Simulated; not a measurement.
Single-point calculation, with input and output: Fe

Fe (P6₃/mmc, 2 atoms in the cell), computed with DFT, LDA, PAW with the program's default frozen-core files, scalar-relativistic.

The structure derives from an entry of the Crystallography Open Database. It belongs to a series of runs on one base structure; here: spiral at 0.167 of the way from GAMMA to K, PAW files. Figures and captions count atoms from 1; the log counts them from 0 in places.

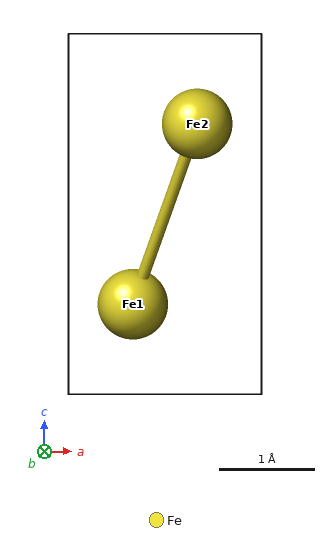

Fig. 1: The structure (ball-and-stick view of the cell of the calculation, along the b axis; atoms are numbered from 1 in the order of the input). An atom can appear more than once, as a periodic image.

## The input
```yaml
crystal:
  lattice:
    - [2.347, 0.0, 0.0]
    - [-1.1735, 2.0325616227, 0.0]
    - [0.0, 0.0, 3.797]
  atoms:
    - { symbol: Fe, position: [0.3333333333, 0.6666666667, 0.25], spin: 3.0, spin_axis: [1.0, 0.0, 0.0] }
    - { symbol: Fe, position: [0.6666666667, 0.3333333333, 0.75], spin: 3.0, spin_axis: [1.0, 0.0, 0.0] }
magnetization:
  noncollinear: true
  spin_spiral: { q: [0.0555555556, 0.0555555556, 0.0] }
kpoints:
  mp_grid: { grid: [18, 18, 7], shift: [0.5, 0.5, 0.0] }
scf:
  occupations: { method: fermi_dirac, width: 0.1 }
  lower_state_search: "off"
hamiltonian:
  xc: lda
  pseudopotentials: { kind: paw }
output:
  eigenvalues: false
```

Run on 2 threads of AMD EPYC (Zen 5), 24 GiB of memory available, shared host.

Run as:
```bash
dft run input.yaml --threads 2 --pin off --max-ram 5120MiB --backend cpu --events-out ev --progress --plain --runs-dir out
```

## What the program printed
```
settings of this run that can trade accuracy for cost: output.eigenvalues: false. Do not mix this run's numbers with those of runs without the same settings; the input reference describes each key
Engine: dft, x86_64-unknown-linux-gnu
Pseudopotentials: kind: paw
Pseudopotential: Fe, paw, valence charge 16, recommended cutoff 420 eV (normal), Fe.paw
Functional definition: SPW92
  exchange = slater_x
  correlation = pw_c
Crystal: 2 atoms, lattice volume = 18.113 Å³
Basis set: ecut = 420 eV, 337 PW (Γ)
Bands: 40, of which v1, the nominal top of the filled ones, is band 32 counted from 1 (31 counted from 0)
Symmetry: 4 space group operations
k-points: 360 of 2268
Spin spiral: q = (0.0555555556, 0.0555555556, 0) of the reciprocal vectors; moments are told in the frame that turns with it, a site's in that at the site
Non-local potential: Fe, projectors of the file, l = 0: 3, l = 1: 2, l = 2: 3, l = 3: 1
PAW form: soft (Blöchl's): semilocal exchange-correlation on the pseudo side does not see the compensation charge
PAW frozen core: Fe, regenerated for the run's functional, and the local potential with it (the file was generated under x = pbe(κ = 0.804, μ = 0.2195149727645171), c = pbe(β = 0.06672455060314922))
PAW one-centre angular grid: Fe, 590 points (default); XC on 64 Gauss nodes
Initial density: superposition of atomic densities (chi_scale 0.1, normalization cell)
Starting moments: Σ|m| = 6 μB on 2 of 2 sites
Initial wavefunctions: pseudopotential atomic-orbital guess
Functional: x = slater, c = lda
SCF iter   1: F=—  HF=-8839.098265 eV  |F-HF|=—  |Δ(HF+E_count)|=         —  Δρ=3.02e-1  dr2=1.71e0  dr2_m=3.81e0  ethr=3.10e-3  |M|=3.27e0 ∫|m|=3.33e0 μB  |m|>n=0.0e0 m-floor=0.0e0 τ_xc=1.0e-17  β_m=0.30  ⟨swp⟩=6.3  Hψ=53377  notcnv=0
preconditioner: auto → none  [metal: Δε(μ)=0.007 eV  Ē_g=5.789 eV  σ=0.100 eV  W_gap=0.02  n_scr=2 (ndim 8)  ℏωp=34.9 eV  f_vac=0.000  D(μ)=3.43/eV (n_scr^D=66)]
SCF iter   2: F=—  HF=-8839.055884 eV  |F-HF|=—  |Δ(HF+E_count)|=   4.24e-2  Δρ=2.22e-1  dr2=1.52e-2  dr2_m=2.06e0  ethr=3.10e-3  |M|=3.15e0 ∫|m|=3.22e0 μB  |m|>n=0.0e0 m-floor=0.0e0 τ_xc=7.4e-18  β_m=0.30  ⟨swp⟩=3.0  Hψ=27443  notcnv=0  defer=53
SCF iter   3: F=—  HF=-8839.251907 eV  |F-HF|=—  |Δ(HF+E_count)|=   1.96e-1  Δρ=2.16e-1  dr2=2.87e-2  dr2_m=1.94e0  ethr=4.75e-5  |M|=2.71e0 ∫|m|=2.79e0 μB  |m|>n=0.0e0 m-floor=0.0e0 τ_xc=5.8e-18  β_m=0.30  ⟨swp⟩=2.0  Hψ=28523  notcnv=0  defer=53
SCF iter   4: F=—  HF=-8839.415138 eV  |F-HF|=—  |Δ(HF+E_count)|=   1.63e-1  Δρ=1.94e-1  dr2=2.23e-3  dr2_m=1.57e0  ethr=4.75e-5  |M|=2.40e0 ∫|m|=2.49e0 μB  |m|>n=0.0e0 m-floor=0.0e0 τ_xc=4.5e-18  β_m=0.30  ⟨swp⟩=2.1  Hψ=30172  notcnv=0  defer=38
SCF iter   5: F=—  HF=-8839.569233 eV  |F-HF|=—  |Δ(HF+E_count)|=   1.54e-1  Δρ=1.81e-1  dr2=2.48e-3  dr2_m=1.37e0  ethr=6.97e-6  |M|=2.08e0 ∫|m|=2.18e0 μB  |m|>n=0.0e0 m-floor=0.0e0 τ_xc=3.3e-18  β_m=0.30  ⟨swp⟩=2.3  Hψ=28691  notcnv=0
SCF iter   6: F=—  HF=-8839.692627 eV  |F-HF|=—  |Δ(HF+E_count)|=   1.23e-1  Δρ=1.64e-1  dr2=2.40e-4  dr2_m=1.12e0  ethr=6.97e-6  |M|=1.83e0 ∫|m|=1.93e0 μB  |m|>n=0.0e0 m-floor=0.0e0 τ_xc=2.6e-18  β_m=0.30  ⟨swp⟩=2.4  Hψ=28677  notcnv=0
SCF iter   7: F=—  HF=-8839.791040 eV  |F-HF|=—  |Δ(HF+E_count)|=   9.84e-2  Δρ=1.49e-1  dr2=5.33e-4  dr2_m=9.27e-1  ethr=7.50e-7  |M|=1.60e0 ∫|m|=1.70e0 μB  |m|>n=0.0e0 m-floor=0.0e0 τ_xc=2.1e-18  β_m=0.30  ⟨swp⟩=2.9  Hψ=31322  notcnv=0
SCF iter   8: F=—  HF=-8839.870763 eV  |F-HF|=—  |Δ(HF+E_count)|=   7.97e-2  Δρ=1.34e-1  dr2=1.50e-3  dr2_m=7.42e-1  ethr=7.50e-7  |M|=1.40e0 ∫|m|=1.50e0 μB  |m|>n=0.0e0 m-floor=0.0e0 τ_xc=1.6e-18  β_m=0.30  ⟨swp⟩=3.0  Hψ=34644  notcnv=0
SCF iter   9: F=—  HF=-8839.933758 eV  |F-HF|=—  |Δ(HF+E_count)|=   6.30e-2  Δρ=1.22e-1  dr2=1.71e-3  dr2_m=6.17e-1  ethr=7.50e-7  |M|=1.22e0 ∫|m|=1.32e0 μB  |m|>n=0.0e0 m-floor=0.0e0 τ_xc=1.3e-18  β_m=0.30  ⟨swp⟩=3.0  Hψ=32985  notcnv=0
SCF iter  10: F=—  HF=-8839.984107 eV  |F-HF|=—  |Δ(HF+E_count)|=   5.03e-2  Δρ=1.08e-1  dr2=4.87e-5  dr2_m=4.84e-1  ethr=7.50e-7  |M|=1.07e0 ∫|m|=1.16e0 μB  |m|>n=0.0e0 m-floor=0.0e0 τ_xc=9.4e-19  β_m=0.30  ⟨swp⟩=3.0  Hψ=32220  notcnv=0
SCF iter  11: F=—  HF=-8840.023985 eV  |F-HF|=—  |Δ(HF+E_count)|=   3.99e-2  Δρ=9.60e-2  dr2=6.49e-4  dr2_m=3.84e-1  ethr=1.52e-7  |M|=9.42e-1 ∫|m|=1.03e0 μB  |m|>n=0.0e0 m-floor=0.0e0 τ_xc=7.4e-19  β_m=0.30  ⟨swp⟩=3.0  Hψ=32757  notcnv=0
Mixer restart at iter 11: flushing history
spin-set hold released at iteration 11 (site moments contracting): the magnetisation degrees of freedom join the quasi-Newton model from the next iteration; the mixer history was flushed
SCF iter  12: F=—  HF=-8840.054956 eV  |F-HF|=—  |Δ(HF+E_count)|=   3.10e-2  Δρ=8.48e-2  dr2=3.98e-5  dr2_m=2.99e-1  ethr=1.52e-7  |M|=8.31e-1 ∫|m|=9.10e-1 μB  |m|>n=0.0e0 m-floor=0.0e0 τ_xc=6.0e-19  β_m=0.29  ⟨swp⟩=3.0  Hψ=32987  notcnv=0
SCF iter  13: F=—  HF=-8840.132890 eV  |F-HF|=—  |Δ(HF+E_count)|=   7.79e-2  Δρ=4.89e-2  dr2=7.23e-3  dr2_m=9.96e-2  ethr=1.24e-7  |M|=4.59e-1 ∫|m|=5.09e-1 μB  |m|>n=0.0e0 m-floor=0.0e0 τ_xc=1.9e-19  β_m=0.42  ⟨swp⟩=4.1  Hψ=46118  notcnv=0
SCF iter  14: F=—  HF=-8840.166295 eV  |F-HF|=—  |Δ(HF+E_count)|=   3.34e-2  Δρ=3.07e-3  dr2=7.72e-4  dr2_m=4.44e-4  ethr=1.24e-7  |M|=1.21e-2 ∫|m|=1.30e-2 μB  |m|>n=0.0e0 m-floor=0.0e0 τ_xc=9.2e-21  β_m=0.61  ⟨swp⟩=8.9  Hψ=158358  notcnv=0  defer=667
automatic band count: the SCF goes on with 48 bands, as 40 were too few: the levels above may hold too much charge
SCF iter  15: F=—  HF=-8840.166564 eV  |F-HF|=—  |Δ(HF+E_count)|=   2.69e-4  Δρ=1.51e-3  dr2=1.44e-5  dr2_m=1.09e-4  ethr=1.24e-7  |M|=5.49e-3 ∫|m|=6.20e-3 μB  |m|>n=0.0e0 m-floor=0.0e0 τ_xc=2.2e-21  β_m=0.81  ⟨swp⟩=2.0  Hψ=32856  notcnv=0  defer=649
SCF iter  16: F=—  HF=-8840.166705 eV  |F-HF|=—  |Δ(HF+E_count)|=   1.41e-4  Δρ=2.02e-4  dr2=2.00e-6  dr2_m=1.91e-6  ethr=4.50e-8  |M|=1.67e-3 ∫|m|=2.09e-3 μB  |m|>n=0.0e0 m-floor=0.0e0 τ_xc=8.9e-24  β_m=0.87  ⟨swp⟩=2.7  Hψ=30639  notcnv=0  defer=649
SCF iter  17: F=—  HF=-8840.166706 eV  |F-HF|=—  |Δ(HF+E_count)|=   3.33e-7  Δρ=6.09e-5  dr2=1.77e-7  dr2_m=1.67e-8  ethr=6.25e-9  |M|=1.42e-5 ∫|m|=6.92e-5 μB  |m|>n=0.0e0 m-floor=0.0e0 τ_xc=1.2e-25  β_m=0.77  ⟨swp⟩=2.5  Hψ=25756  notcnv=0  defer=649
iter 18 did not close the SCF: its close was put off for a magnetic moment that had not settled (scf_convergence_deferred on its scf_iter line)
SCF iter  18: F=-8840.166706 eV  HF=-8840.166706 eV  |F-HF|=1.04e-9  |Δ(HF+E_count)|=   8.73e-8  Δρ=9.58e-6  dr2=3.56e-9  dr2_m=5.06e-9  ethr=3.13e-10  |M|=3.72e-5 ∫|m|=6.02e-5 μB  |m|>n=0.0e0 m-floor=0.0e0 τ_xc=2.3e-27  β_m=0.85  ⟨swp⟩=2.9  Hψ=32827  notcnv=0
iter 19 did not close the SCF: its close was put off for a magnetic moment that had not settled (scf_convergence_deferred on its scf_iter line)
SCF iter  19: F=-8840.166706 eV  HF=-8840.166706 eV  |F-HF|=1.13e-10  |Δ(HF+E_count)|=   1.94e-9  Δρ=1.79e-6  dr2=1.16e-11  dr2_m=1.87e-10  ethr=1.11e-11  |M|=5.75e-6 ∫|m|=8.86e-6 μB  |m|>n=0.0e0 m-floor=0.0e0 τ_xc=1.3e-28  β_m=0.93  ⟨swp⟩=1.5  Hψ=45899  notcnv=0
SCF iter  20: F=-8840.166706 eV  HF=-8840.166706 eV  |F-HF|=9.09e-12  |Δ(HF+E_count)|=  1.55e-10  Δρ=4.33e-7  dr2=1.25e-11  dr2_m=1.03e-12  ethr=1.00e-12  |M|=8.23e-7 ∫|m|=9.91e-7 μB  |m|>n=0.0e0 m-floor=0.0e0 τ_xc=1.4e-30  ⟨swp⟩=1.5  Hψ=36102  notcnv=0
WARN: the starting moments were not kept: the SCF closed with an absolute magnetisation of 9.9e-7 μB, where they sum to 6 μB in size (2 sites). That is at most 0.1 of that sum. Measured as dr2_m measures the in/out step, that magnetisation stands 6.1e-13 eV from none, at or under the dr2_threshold of 1.0e-7 eV: it is no larger than a step whose dr2_m would equal this threshold. The system may hold no moment; this SCF shows only that its start led to no more than that. To try another start: raise the starting moments (crystal.atoms[].spin, magnetization.per_species, magnetization.initial_magnetization, or on a non-collinear deck that types none of these the spinor_matrix: blocks that start its atoms; where the total moment is fixed, keep their sum and leave initial_magnetization as it is; typed ones take the place of any that the run laid by itself, positive ones on a crystal's lanthanoids without a Hubbard term where scf.initial_density.shell_occupations: [] is typed) or, if the notice of its spin-set hold's release reads "site moments contracting" or "site moments show no strong build", lengthen the hold (scf.mixing.spin_hold: { on: { confirm: 4 } }). Each may lead to a state that holds a moment. A second SCF, from the converged charge density, with the starting moments and any scf.initial_density.shell_occupations laid on it anew, would have followed, and was not run: the deck does not ask for one (magnetization.retry_lost_moments is false, the default). To let it run, set magnetization.retry_lost_moments: true and run the deck again, where that key's refused combinations let it; where memory then withholds it, that run's warning says so.
SCF 1 converged in 20 iterations: F = -8840.166706 eV  dr2 = 1.25e-11
  greatest PAW one-centre occupation: 1.000 electrons in one spin orbital (limit 2), on the Fe atom at site 0 (counted from 0), in its partial waves of l = 1
```

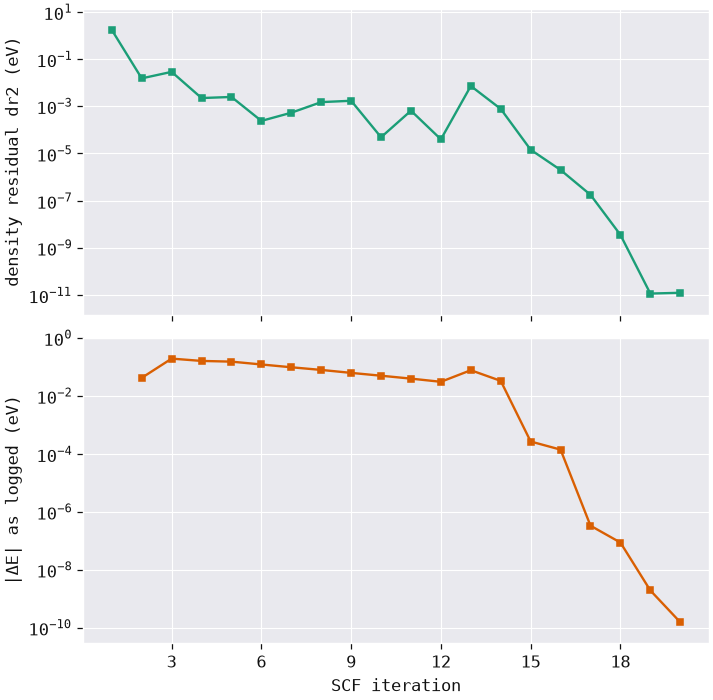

Fig. 2: Convergence of the self-consistent field: density residual dr2 and size of the energy change against the SCF iteration. The residual falls unevenly and jumps up by a factor of two or more 4 times on the way down.

```
SCF converged after 20 iterations
Magnetization: |M| = 0.0000 μB,  M = (+0.0000, +0.0000, +0.0000) μB
Absolute magnetization: 0.0000 μB (∫|m|, with the PAW one-centre terms)
  site 0: m = (+0.0000, +0.0000, +0.0000) μB, |m| = 0.0000 μB  (R = 0.96 Å)
  site 1: m = (+0.0000, +0.0000, +0.0000) μB, |m| = 0.0000 μB  (R = 0.96 Å)
Free energy (F): -8840.166706 eV
Harris-Foulkes:  -8840.166706 eV  (|F-HF|=9.09e-12)
Internal energy: -8840.093760 eV  (E = F + TS)
E sigma→0 (E₀):  -8840.130233 eV
Entropy (-TS):   -0.072946 eV (-36.473 meV/atom)
Fermi energy:    23.833890 eV
--- Per-component energies (eV) ---
  E_band       = -266.316349
  E_kinetic    = 721.111098
  E_local      = -3562.286872  (includes V_loc(G=0)·N_el)
  E_nonlocal   = 433.536345
  E_hartree    = 1521.677999
  E_xc         = -241.075620
  E_vxc        = -312.115356  (∫ρ·V_xc dr)
  E_paw        = -2606.249035  (= ΣΔE_a)
  E_vpaw       = -589.918968  (= ΣTr[D̂ρ^β])
  E_aug_tail   = 0.001584  (compensation charges beyond the density's cutoff)
  E_ewald      = -5107.612330
  E_core_change = 0.803071  (= ΣΔE_core)
  E_smearing   = -0.072946  (= −TS)
  E_closure    = 0.000000  (closes the sum)
  Σ components = -8840.166706   (vs F -8840.166706, Δ=0.00e0)
settings of this run that can trade accuracy for cost: output.eigenvalues: false. Do not mix this run's numbers with those of runs without the same settings; the input reference describes each key
```

## Key numbers

| quantity | value |
| --- | --- |
| outcome | converged |
| space group (tolerance 0.01 Å) | P6₃/mmc (194) |
| electrons treated | 32 |
| free energy | −8840.1667 eV |
| Fermi energy | 23.834 eV |
| net moment of the cell | 0.00 μB |
| integrated absolute moment | 0.00 μB |
| wall time | 28 s (CPU time 57 s) |
| peak memory | 0.89 GiB |

Warnings of the run: some starting moments were not kept.
